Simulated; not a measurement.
**BH3 (triplet): correlated methods under varied settings at distance B1–H3 = 1.624 Å**

What do other methods and options give for BH3 (triplet) at this geometry, and how long do they take?

Program: an electronic-structure code, Gaussian basis. Level of theory: the settings change from run to run. These are calculated values, not measurements.

16 further runs of the same task are left out: 15 that didn't finish, 1 set aside as unsound or not needed.

### 1 What is computed

The geometry derives from a PBE0/def2-TZVP stationary point (not a proven minimum). One bond is set to the value named and the two fragments are kept rigid.

4 atoms, charge 0, spin multiplicity 3.

Atoms are counted from 1 here; the program's logs count them from 0.

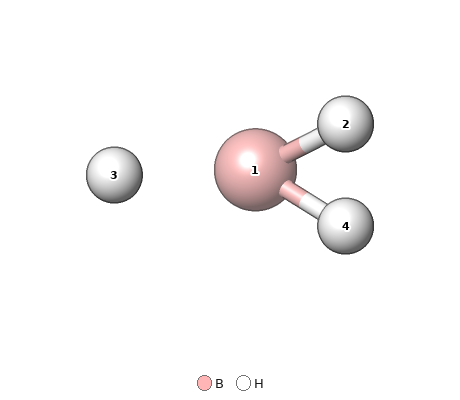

The structure; boron pink, hydrogen white; atoms are numbered from 1 in the order of the file.

### 2 BCCD(T) on ROHF/cc-pVDZ

Input file in.yaml:

```yaml
crystal:
  periodic: [false, false, false]
  atoms:
    - {symbol: B, position_ang: [-0.134353, 0.000010, 0.063802]}
    - {symbol: H, position_ang: [0.291957, 0.539089, -1.017137]}
    - {symbol: H, position_ang: [0.857221, -0.000067, 1.349943]}
    - {symbol: H, position_ang: [0.291874, -0.539132, -1.017138]}
basis:
  gaussian: {orbitals: cc-pVDZ}
magnetization: {spin_polarized: false, initial_magnetization: 2}
correlation: {method: bccd_t, electrons: all}
output: {forces: true}
```

The run is started by

```bash
$ dft run in.yaml --threads 1 --pin off --events-out ev --progress --plain --max-ram 2393MiB
```

Standard output, cut to the lines that bear on the results:

```text
Functional definition: HF
  name "HF"
  cite "Fock, Z. Phys. 61, 126 (1930) doi:10.1007/BF01340294"
  parent pbe
[...]
263 factors; integrals over basis functions are off by at most 1.3e-3 eV
[...]
mean field -713.21080117 eV, -26.2100135113 hartree, gradient 1.5e-6 eV, S^2 2.000000; 1 other end points of the search recorded, 0 dependent functions left out
[...]
determinant -713.21080117 eV, -26.2100135113 hartree, with singles and doubles -716.35875125 eV, -26.3256985432 hartree
determinant -709.88625134 eV, -26.0878385586 hartree, with singles and doubles -712.83890037 eV, -26.1963464091 hartree
reference -713.21080117 eV, -26.2100135113 hartree; 5, 3 occupied and 24, 26 virtual orbitals, 263 factors
second order -2.43981449 eV of doubles, -0.04641929 eV of singles
cycle   1  -3.14796448 eV  change   -1.4e-5 eV  update   4.4e-3
[...]
cycle   9  -3.14667942 eV  change    2.1e-6 eV  update   2.4e-6
perturbative correction -0.07253123 eV, -0.0026654735 hartree
[...]
Total energy: -716.43001182 eV, -26.3283173206 hartree
Atom 0 at    -0.134353     0.000010     0.063802 Å, force     1.909883    -0.000150     3.595404 eV/Å
Atom 1 at     0.291957     0.539089    -1.017137 Å, force     0.183277     0.260905    -0.213304 eV/Å
Atom 2 at     0.857221    -0.000067     1.349943 Å, force    -2.276397     0.000178    -3.168796 eV/Å
Atom 3 at     0.291874    -0.539132    -1.017138 Å, force     0.183237    -0.260932    -0.213304 eV/Å
Dipole moment:     0.120994    -0.000009    -0.360462 e Å
```

Wall time 0.99 s (1 thread of Arm Neoverse V2, shared host).

From the report: correlation -3.2192 eV; largest double amplitude 0.06.

### 3 NEVPT2(4,7)/def2-mTZVP

in.yaml, as its differences from that of step 2:

```diff
@@ -8,5 +8,4 @@
 basis:
-  gaussian: {orbitals: cc-pVDZ}
+  gaussian: {orbitals: def2-mTZVP}
 magnetization: {spin_polarized: false, initial_magnetization: 2}
-correlation: {method: bccd_t, electrons: all}
-output: {forces: true}
+correlation: {method: sc_nevpt2, electrons: valence, active_space: {window: {electrons: 4, orbitals: 7}}}
```

Launched as before.

Standard output:

```text
Functional definition: HF
  name "HF"
  cite "Fock, Z. Phys. 61, 126 (1930) doi:10.1007/BF01340294"
  parent pbe
  exchange = exact_x
  correlation = 0
284 factors; integrals over basis functions are off by at most 8.3e-4 eV
mean field evaluation 1: about -711.9137 eV, gradient 1.0e1 eV
mean field evaluation 2: about -711.9176 eV, gradient 1.0e1 eV
mean field evaluation 4: about -713.0432 eV, gradient 7.4e-1 eV
mean field evaluation 8: about -713.0517 eV, gradient 5.4e-4 eV
mean field -713.05173747 eV, -26.2041680281 hartree, gradient 1.3e-6 eV, S^2 2.000000; 0 other end points of the search recorded, 0 dependent functions left out
reference -713.05173747 eV, -26.2041680281 hartree; 5, 3 occupied and 23, 25 virtual orbitals, 284 factors
state -714.11076814 eV, -26.2430866874 hartree
state -714.11076814 eV, -26.2430866874 hartree; corrected -715.31274850 eV, -26.2872586511 hartree
Total energy: -715.31274850 eV, -26.2872586511 hartree
```

Run time: 0.45 s. Hardware: 1 thread of Arm Neoverse V2, shared host.

From the report: 220 determinants; active occupations 1.93, 1.00, 1.00, 0.06, 0.01, 0.01, 0.00.

### 4 MP2 on ROHF/STO-3G

in.yaml, as its differences from that of step 3:

```diff
@@ -8,4 +8,6 @@
 basis:
-  gaussian: {orbitals: def2-mTZVP}
+  gaussian: {orbitals: STO-3G}
 magnetization: {spin_polarized: false, initial_magnetization: 2}
-correlation: {method: sc_nevpt2, electrons: valence, active_space: {window: {electrons: 4, orbitals: 7}}}
+correlation: {method: mp2, electrons: all}
+accuracy: high
+output: {forces: true}
```

Same command.

Standard output, cut to the lines that bear on the results:

```text
Functional definition: HF
  name "HF"
  cite "Fock, Z. Phys. 61, 126 (1930) doi:10.1007/BF01340294"
  parent pbe
[...]
108 factors; integrals over basis functions are off by at most 6.5e-9 eV
[...]
mean field -701.62777857 eV, -25.7843452822 hartree, gradient 1.2e-8 eV, S^2 2.000000; 0 other end points of the search recorded, 0 dependent functions left out
[...]
reference -701.62777857 eV, -25.7843452822 hartree; 5, 3 occupied and 3, 5 virtual orbitals, 108 factors
second order -1.15354595 eV of doubles, -0.00526955 eV of singles
[...]
Total energy: -702.78659407 eV, -25.8269309663 hartree
Atom 0 at    -0.134353     0.000010     0.063802 Å, force     3.379295    -0.000263     4.338711 eV/Å
Atom 1 at     0.291957     0.539089    -1.017137 Å, force     0.091795     1.408199     0.422921 eV/Å
Atom 2 at     0.857221    -0.000067     1.349943 Å, force    -3.562669     0.000278    -5.184550 eV/Å
Atom 3 at     0.291874    -0.539132    -1.017138 Å, force     0.091579    -1.408214     0.422918 eV/Å
Dipole moment:     0.032269    -0.000002    -0.377463 e Å
```

Wall time 0.06 s (1 thread of Arm Neoverse V2, shared host).

### 5 CCSDT(Q) on ROHF/cc-pVDZ

in.yaml, as its differences from that of step 4:

```diff
@@ -8,6 +8,6 @@
 basis:
-  gaussian: {orbitals: STO-3G}
+  gaussian: {orbitals: cc-pVDZ, point_charges: [{charge: -1.00, position_ang: [5.421, -0.432, 0.966]}]}
 magnetization: {spin_polarized: false, initial_magnetization: 2}
-correlation: {method: mp2, electrons: all}
-accuracy: high
-output: {forces: true}
+hamiltonian: {pseudopotentials: {relativity: none}}
+correlation: {method: ccsdt_q, electrons: all}
+scf: {lower_state_search: light}
```

Same command.

Standard output, cut to the lines that bear on the results:

```text
Functional definition: HF
  name "HF"
  cite "Fock, Z. Phys. 61, 126 (1930) doi:10.1007/BF01340294"
  parent pbe
[...]
529 factors; integrals over basis functions are off by at most 1.6e-7 eV
[...]
mean field -713.20743220 eV, -26.2098897039 hartree, gradient 1.1e-6 eV, S^2 2.000000; 1 other end points of the search recorded, 0 dependent functions left out
determinant -713.20743220 eV, -26.2098897039 hartree, with singles and doubles -716.37501988 eV, -26.3262964041 hartree
determinant -710.07522093 eV, -26.0947830630 hartree, with singles and doubles -713.03120297 eV, -26.2034133993 hartree
reference -713.20743220 eV, -26.2098897039 hartree; 5, 3 occupied and 24, 26 virtual orbitals, 529 factors
second order -2.45734128 eV of doubles, -0.04671798 eV of singles
cycle   1  -2.96959788 eV  change   -4.6e-1 eV  update   5.7e-2
[...]
cycle  16  -3.25962779 eV  change   -3.7e-7 eV  update   1.9e-7
perturbative correction -0.00176432 eV, -0.0000648375 hartree
Total energy: -716.46882431 eV, -26.3297436533 hartree
```

It took 4.3 s on 1 thread of Arm Neoverse V2, shared host.

From the report: correlation -3.2614 eV; T1 0.016; largest double amplitude 0.06.

### 6 CCSDT on UHF/def2-TZVP

Input file in.yaml:

```yaml
crystal:
  periodic: [false, false, false]
  atoms:
    - {symbol: B, position_ang: [-0.134353, 0.000010, 0.063802]}
    - {symbol: H, position_ang: [0.291957, 0.539089, -1.017137]}
    - {symbol: H, position_ang: [0.857221, -0.000067, 1.349943]}
    - {symbol: H, position_ang: [0.291874, -0.539132, -1.017138]}
basis:
  gaussian: {orbitals: def2-TZVP}
magnetization: {spin_polarized: true, initial_magnetization: 2}
correlation: {method: ccsdt, electrons: outside_noble_gas, diis_vectors: 1}
accuracy: high
```

Same command.

Standard output, cut to the lines that bear on the results:

```text
Functional definition: HF
  name "HF"
  cite "Fock, Z. Phys. 61, 126 (1930) doi:10.1007/BF01340294"
  parent pbe
[...]
851 factors; integrals over basis functions are off by at most 2.9e-9 eV
[...]
mean field -713.48909375 eV, -26.2202405749 hartree, gradient 2.9e-8 eV, S^2 2.013561; 1 other end points of the search recorded, 0 dependent functions left out
determinant -713.48909375 eV, -26.2202405749 hartree, with singles and doubles -716.85065587 eV, -26.3437757043 hartree
determinant -710.22111244 eV, -26.1001444772 hartree, with singles and doubles -713.36459225 eV, -26.2156652294 hartree
1 core orbitals not correlated: weight in the atoms' cores, before any rotation towards them, 1.000 or more for the frozen orbitals, at most 0.000 for the correlated occupied ones
reference -713.48909375 eV, -26.2202405749 hartree; 4, 2 occupied and 44, 46 virtual orbitals, 851 factors
second order -2.66950534 eV of doubles, -0.00000000 eV of singles
cycle   1  -3.10837220 eV  change   -4.4e-1 eV  update   6.1e-2
[...]
cycle  36  -3.43960979 eV  change   1.5e-10 eV  update  4.3e-10
Total energy: -716.92870353 eV, -26.3466439031 hartree
```

It took 15 s on 1 thread of Arm Neoverse V2, shared host.

From the report: ⟨S²⟩ of the determinant 2.014 (pure triplet: 2.00); correlation -3.4396 eV; T1 0.019; largest double amplitude 0.04.

### 7 The runs in one table

```tsv
level	correlated	functions	energy (eV)	time
BCCD(T) on ROHF/cc-pVDZ	all	29	-716.4300	0.99 s
NEVPT2(4,7)/def2-mTZVP	valence	28	-715.3127	0.45 s
MP2 on ROHF/STO-3G	all	8	-702.7866	0.06 s
CCSDT(Q) on ROHF/cc-pVDZ (beside a point charge)	all	29	-716.4688	4.3 s
CCSDT on UHF/def2-TZVP	outside noble gas	49	-716.9287	15 s
```

### 8 Results

| quantity | value |
| --- | --- |
| runs | 5 |
| quickest | MP2 on ROHF/STO-3G, 0.06 s |
| slowest | CCSDT on UHF/def2-TZVP, 15 s |

What this shows: Total energies in different bases, with other cores or another treatment of relativity can't be set against each other. CCSDT on UHF/def2-TZVP took 250 times as long as MP2 on ROHF/STO-3G; the jobs differ in more than the method.
